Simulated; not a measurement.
# Spin waves in CrN

CrN (space group R3̄m, No. 166); a = 3.009 Å and c = 6.840 Å. Magnons computed with PBEsol with a Hubbard term (U − J = 3.5 eV on Cr, a chosen value on which the result depends), from exchange couplings between the atomic moments.

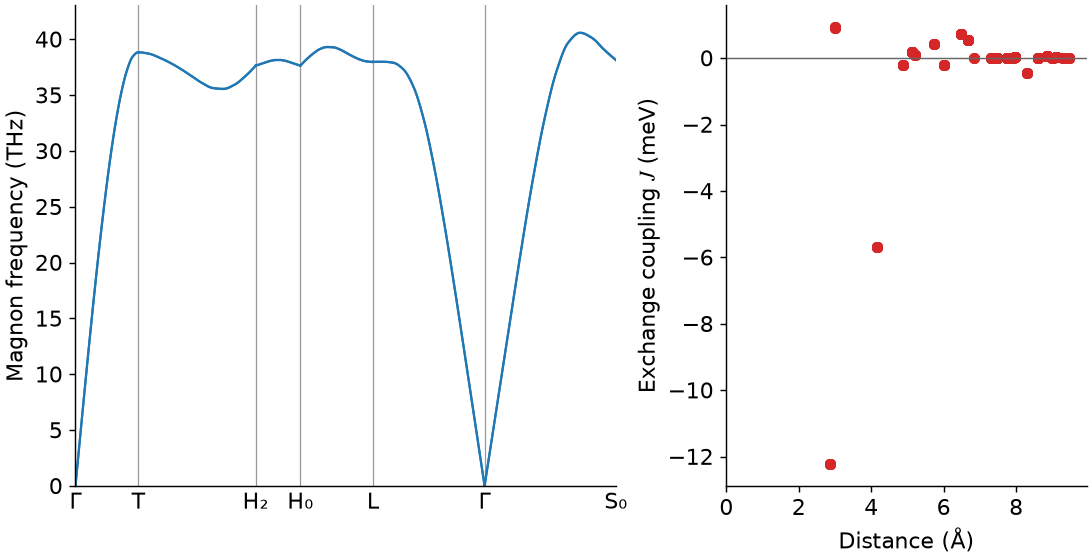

The order computed is antiferromagnetic, with moments of 2.50 μB on Cr. Of the magnetic orders that were compared for this material it has the lowest energy; the real crystal may still order differently. Two branches, one for each magnetic atom of the cell and coinciding, reach up to 40.60 THz, between S₀ and Γ, about 27 % of the way from S₀. From Γ towards T the energy starts out roughly in proportion to the wavevector, as it should in an antiferromagnet. The right-hand panel shows the strongest couplings. The largest, −12.2 meV between Cr atoms 2.87 Å apart, favours antiparallel moments. Energies are minus the sum of J e·e′ over all pairs, each counted twice, with unit vectors e. The energy of a magnon is set by couplings divided by the moment that turns. Here that is 2.8 μB an atom, more than the 2.5 μB inside the region counted as the atom: part of the spin density lies outside it. The path runs in the Brillouin zone of the magnetic cell, which is smaller than that of the crystal. Spin–orbit coupling, which would open a small gap at Γ, is left out.

Whether CrN takes this structure at room conditions isn't tested here.

Cost of the run (SCF, exchange couplings and bands, from a saved state, PBEsol+U, spin-polarised, CrN, 4 atoms, k-mesh 10×10×10, cutoff 420 eV): 6.4 min of wall time on 4 threads of Arm Neoverse V1, shared host. The earlier runs whose files it reads are not counted.
